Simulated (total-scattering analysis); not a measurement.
# Liquid CdTe: partial g(r) and coordination numbers

Liquid CdTe at 1200 K, in a periodic box of 800 atoms; classical molecular dynamics, Stillinger-Weber II-VI potential (Zhou et al., Phys. Rev. B 88, 085309 (2013)). The density is 5.59 g/cm³. All curves are averages over 8.0 ps. How it was made: 800 atoms placed at random at 6.23 g/cm³, melted at 2600 K for 8 ps, cooled at 50 K/ps. Whether it lies above its melting point isn't tested.

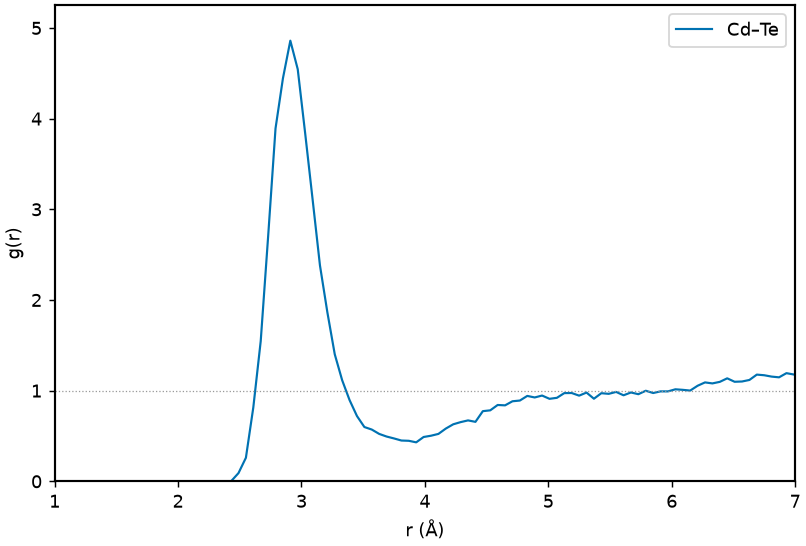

The Cd–Te curve has its first peak at 2.91 Å and its first minimum at 3.90 Å. Counting up to there gives 4.11 Te atoms around each Cd. g(r) doesn't fall to zero there (it stays at 0.45), so the count depends somewhat on where the shell is taken to end. At larger r the curves settle towards 1, since the order is only local. Te–Te and Cd–Cd are left out.

Values given without a source come from calculations.

Cost of the run (LAMMPS, dynamics of 91800 steps in all, CdTe, 800 atoms): 2.8 min of wall time on 1 thread of Arm Neoverse V1, shared host.
